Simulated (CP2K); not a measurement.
**PBE0/TZV2P-MOLOPT-PBE0-GTH (core potential) run of AsH3 (arsine)**

Aim: the vertical ionisation energy of AsH3 (arsine) at PBE0/TZV2P-MOLOPT-PBE0-GTH (core potential), from 2 runs. 

Program for the calculation: CP2K 2026.2.

1 further run of the same task is left out (set aside as unsound or not needed).

**Experimental background.**

From NIST CCCBDB, for the gas: dipole moment 0.2 D.

The runs below are set against these values where they give the same quantity.

## Step 1: The structure to begin with

AsH3: 4 atoms, total charge 0, spin state singlet. As SMILES, `[AsH3]`. The coordinates come from a PBE0-D4/def2-TZVP relaxation.

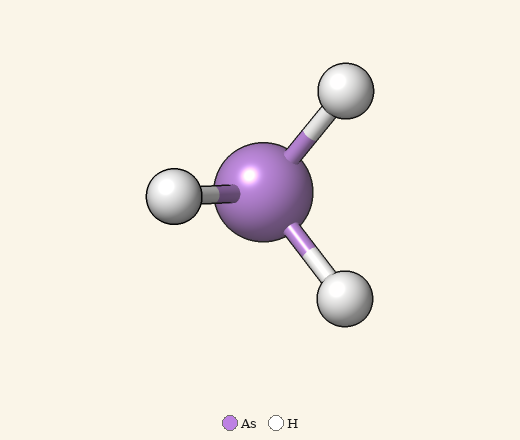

The structure, seen from a chosen angle (arsenic purple, hydrogen white).

## Step 2: The energy at PBE0/TZV2P-MOLOPT-PBE0-GTH (core potential)

qs.inp

```
&GLOBAL
  PROJECT_NAME qs
  RUN_TYPE ENERGY
  PRINT_LEVEL MEDIUM
&END GLOBAL

&FORCE_EVAL
  METHOD Quickstep
  &DFT
    BASIS_SET_FILE_NAME BASIS_MOLOPT_UZH
    BASIS_SET_FILE_NAME BASIS_ADMM_UZH
    POTENTIAL_FILE_NAME POTENTIAL_UZH
    ! Quickstep
    &QS
      METHOD GPW
      EPS_DEFAULT 1.0E-10
    &END QS
    &MGRID
      CUTOFF 400
      REL_CUTOFF 50
      NGRIDS 4
    &END MGRID
    &POISSON
      PERIODIC NONE
      POISSON_SOLVER MULTIPOLE
    &END POISSON
    &SCF
      SCF_GUESS ATOMIC
      EPS_SCF 1.0E-06
      MAX_SCF 80
      ADDED_MOS 5
      &DIAGONALIZATION
        ALGORITHM STANDARD
      &END DIAGONALIZATION
      &MIXING
        METHOD DIRECT_P_MIXING
        ALPHA 0.4
      &END MIXING
    &END SCF
    ! functional
    &XC
      &XC_FUNCTIONAL
        &PBE
          SCALE_X 0.75
          SCALE_C 1.0
        &END PBE
      &END XC_FUNCTIONAL
      ! exact exchange
      &HF
        FRACTION 0.25
        &SCREENING
          EPS_SCHWARZ 1.0E-09
        &END SCREENING
        &MEMORY
          MAX_MEMORY 1050
        &END MEMORY
      &END HF
    &END XC
    &AUXILIARY_DENSITY_MATRIX_METHOD
      ADMM_TYPE ADMMS
      EXCH_CORRECTION_FUNC PBEX
    &END AUXILIARY_DENSITY_MATRIX_METHOD
    &PRINT
      &MOMENTS
        PERIODIC F
        REFERENCE COM
        MAX_MOMENT 1
      &END MOMENTS
      &MO ON
        ENERGIES T
        OCCUPATION_NUMBERS T
        NDIGITS 6
        &EACH
          QS_SCF 0
        &END EACH
        ADD_LAST NUMERIC
      &END MO
      &HIRSHFELD OFF
      &END HIRSHFELD
    &END PRINT
  &END DFT
  &SUBSYS
    &CELL
      ABC 9 8.3 8.8
      PERIODIC NONE
    &END CELL
    &COORD
      UNIT bohr
      As    -0.4078029     0.9214305    -0.6538452
      H      0.6612152     1.1910944     2.0019759
      H     -2.0182275    -1.3332018     0.1154623
      H      1.7648152    -0.7795120    -1.4635929
    &END COORD
    &TOPOLOGY
      &CENTER_COORDINATES
      &END CENTER_COORDINATES
    &END TOPOLOGY
    &KIND As
      BASIS_SET ORB TZV2P-MOLOPT-PBE0-GTH-q5
      BASIS_SET AUX_FIT admm-tzp-q5
      POTENTIAL GTH-PBE0-q5
    &END KIND
    &KIND H
      BASIS_SET ORB TZV2P-MOLOPT-PBE0-GTH-q1
      BASIS_SET AUX_FIT admm-tzp-q1
      POTENTIAL GTH-PBE0-q1
    &END KIND
  &END SUBSYS
&END FORCE_EVAL
```

Launch:

```bash
$ OMP_NUM_THREADS=1 cp2k.psmp qs.inp > qs.out
```

Standard output:

```text
CP2K| version string:                                       CP2K version 2026.2
[...]
 GLOBAL| Method name                                                        CP2K
[...]
 GLOBAL| Run type                                                         ENERGY
[...]
 DFT| Spin restricted Kohn-Sham (RKS) calculation                            RKS
 DFT| Multiplicity                                                             1
[...]
 DFT| Charge                                                                   0
[...]
 FUNCTIONAL| PBE:
 QS| Method:                                                                 GPW
[...]
 QS| Density cutoff [a.u.]:                                                200.0
[...]
 QS| Relative density cutoff [a.u.]:                                        25.0
[...]
                             - Atoms:                                          4
[...]
                             - Spherical basis functions:                     71
[...]
 Number of electrons:                                                          8
[...]
     1 P_Mix/Diag. 0.40E+00    1.5     2.03350844        -7.0781592791 -7.08E+00
[...]
    14 DIIS/Diag.  0.42E-06    1.3     0.00000034        -8.0660764516 -6.21E-12
  *** SCF run converged in    14 steps ***
[...]
  Overlap energy of the core charge distribution:               0.00000084015473
  Self energy of the core charge distribution:                -18.02481371866439
  Core Hamiltonian energy:                                      4.48501560719994
  Hartree energy:                                               8.06102716748655
  Exchange-correlation energy:                                 -1.99778195385202
  Hartree-Fock Exchange energy:                                -0.58952439388218
  Total energy:                                                -8.06607645155737
[...]
                     Mulliken Population Analysis
 #  Atom  Element  Kind  Atomic population                           Net charge
       1     As       1          5.083457                             -0.083457
       2     H        2          0.972476                              0.027524
       3     H        2          0.971746                              0.028254
       4     H        2          0.972320                              0.027680
 # Total charge                              8.000000                 -0.000000
[...]
  Dipole moment [Debye]
    X=  0.1241193E+00 Y= -0.2932642E+00 Z=  0.2042867E+00  Total=      0.3783419
 ENERGY| Total FORCE_EVAL ( QS ) energy [hartree]             -8.066076451557366
[...]
```

Wall time 20 s (1 thread of Arm Neoverse V2, shared host); peak memory 0.67 GiB.

## Step 3: The doublet cation, same level

calc.inp

```
&GLOBAL
 PROJECT_NAME calc
 RUN_TYPE ENERGY
 PRINT_LEVEL MEDIUM
&END GLOBAL

&FORCE_EVAL
 METHOD Quickstep
 &DFT
  BASIS_SET_FILE_NAME BASIS_MOLOPT_UZH
  BASIS_SET_FILE_NAME BASIS_ADMM_UZH
  POTENTIAL_FILE_NAME POTENTIAL_UZH
  CHARGE 1
  MULTIPLICITY 2
  UNRESTRICTED_KOHN_SHAM T
  &QS
   METHOD GPW
   EPS_DEFAULT 1.0E-10
  &END QS
  &MGRID
   CUTOFF 400
   REL_CUTOFF 50
   NGRIDS 4
  &END MGRID
  &POISSON
   PERIODIC NONE
   POISSON_SOLVER MULTIPOLE
  &END POISSON
  &SCF
   SCF_GUESS ATOMIC
   EPS_SCF 1.0E-06
   MAX_SCF 40
   &OT ON
    MINIMIZER DIIS
    PRECONDITIONER FULL_ALL
   &END OT
   &OUTER_SCF
    EPS_SCF 1.0E-06
    MAX_SCF 8
   &END OUTER_SCF
  &END SCF
  ! exchange and correlation
  &XC
   &XC_FUNCTIONAL
    &PBE
     SCALE_X 0.75
     SCALE_C 1.0
    &END PBE
   &END XC_FUNCTIONAL
   ! exact exchange
   &HF
    FRACTION 0.25
    &SCREENING
     EPS_SCHWARZ 1.0E-09
     SCREEN_ON_INITIAL_P F
    &END SCREENING
    &INTERACTION_POTENTIAL
     POTENTIAL_TYPE COULOMB
    &END INTERACTION_POTENTIAL
    &MEMORY
     MAX_MEMORY 1050
    &END MEMORY
   &END HF
  &END XC
  &AUXILIARY_DENSITY_MATRIX_METHOD
   ADMM_TYPE ADMMS
   EXCH_CORRECTION_FUNC PBEX
  &END AUXILIARY_DENSITY_MATRIX_METHOD
  ! extra output
  &PRINT
   &MOMENTS
    PERIODIC F
    REFERENCE COM
    MAX_MOMENT 1
   &END MOMENTS
   &MO_CUBES
    NLUMO 3
    NHOMO -1
    WRITE_CUBE F
   &END MO_CUBES
   &HIRSHFELD OFF
   &END HIRSHFELD
  &END PRINT
 &END DFT
 &SUBSYS
  ! box in angstrom
  &CELL
   ABC [angstrom] 9 8.3 8.8
   PERIODIC NONE
  &END CELL
  &COORD
   SCALED T
   As   0.48347222   0.56327711   0.44449432
   H    0.54632778   0.58046988   0.60419886
   H    0.38878333   0.41953012   0.49075568
   H    0.61121667   0.45483133   0.39580114
  &END COORD
  &KIND As
   BASIS_SET ORB TZV2P-MOLOPT-PBE0-GTH-q5
   BASIS_SET AUX_FIT admm-tzp-q5
   POTENTIAL GTH-PBE0-q5
  &END KIND
  &KIND H
   BASIS_SET ORB TZV2P-MOLOPT-PBE0-GTH-q1
   BASIS_SET AUX_FIT admm-tzp-q1
   POTENTIAL GTH-PBE0-q1
  &END KIND
 &END SUBSYS
&END FORCE_EVAL
```

Launch:

```bash
$ OMP_NUM_THREADS=1 cp2k.psmp calc.inp > calc.out
```

Standard output, cut to the lines that bear on the results:

```text
CP2K| version string:                                       CP2K version 2026.2
[...]
 GLOBAL| Method name                                                        CP2K
[...]
 GLOBAL| Run type                                                         ENERGY
[...]
 DFT| Spin unrestricted (spin-polarized) Kohn-Sham calculation               UKS
 DFT| Multiplicity                                                             2
[...]
 DFT| Charge                                                                   1
[...]
 FUNCTIONAL| PBE:
 QS| Method:                                                                 GPW
[...]
 QS| Density cutoff [a.u.]:                                                200.0
[...]
 QS| Relative density cutoff [a.u.]:                                        25.0
[...]
                             - Atoms:                                          4
[...]
                             - Spherical basis functions:                     71
[...]
 Number of electrons:                                                          4
[...]
     1 OT DIIS     0.15E+00    3.6     0.11933645        -6.7035667220 -6.70E+00
[...]
    20 OT DIIS     0.15E+00    3.4     0.00000077        -7.6840665529 -1.67E-10
  *** SCF run converged in    20 steps ***
[...]
  Overlap energy of the core charge distribution:               0.00000084015481
  Self energy of the core charge distribution:                -18.02481371866439
  Core Hamiltonian energy:                                      4.22291227488559
  Hartree energy:                                               8.42726602404314
  Exchange-correlation energy:                                 -1.78199741313752
  Hartree-Fock Exchange energy:                                -0.52743456016369
  Total energy:                                                -7.68406655288206
[...]
                     Mulliken Population Analysis
 #  Atom  Element  Kind  Atomic population (alpha,beta) Net charge  Spin moment
       1     As       1         2.654003     1.862674     0.483323     0.791330
       2     H        2         0.448928     0.378671     0.172401     0.070257
       3     H        2         0.448446     0.379562     0.171992     0.068884
[...]
  Dipole moment [Debye]
    X=  0.2333304E+00 Y= -0.5367937E+00 Z=  0.3803455E+00  Total=      0.6980353
[...]
 HOMO - LUMO gap [eV] :    4.815852
 ENERGY| Total FORCE_EVAL ( QS ) energy [hartree]             -7.684066552882064
[...]
```

Wall time 71 s (1 thread of Arm Neoverse V2, shared host); peak memory 0.88 GiB.

## Step 4: Outcome

At PBE0/TZV2P-MOLOPT-PBE0-GTH (core potential):

| quantity | value |
| --- | --- |
| singlet AsH3: total energy | -8.06608 Eh |
| singlet AsH3: dipole moment | 0.38 D |
| singlet AsH3: HOMO energy | -7.83 eV |
| singlet AsH3: LUMO energy | 0.83 eV |
| singlet AsH3: HOMO–LUMO gap | 8.65 eV |
| doublet cation: total energy | -7.68407 Eh |
| doublet cation: HOMO energy (highest over α and β) | -17.10 eV |
| doublet cation: LUMO energy (lowest over α and β) | -12.81 eV |
| doublet cation: ⟨S²⟩ | 0.753 |
| vertical ionisation energy (to the doublet cation) | 10.395 eV |

What this shows: Removing an electron at fixed nuclei costs 10.40 eV (1003 kJ/mol). The negative HOMO energy of the first species, 7.83 eV, lies 2.57 eV below that difference. At PBE0/TZV2P-MOLOPT-PBE0-GTH: Experiment gives 0.20 D for the dipole moment (NIST CCCBDB), so the computed value is 0.18 D (89 %) too high.
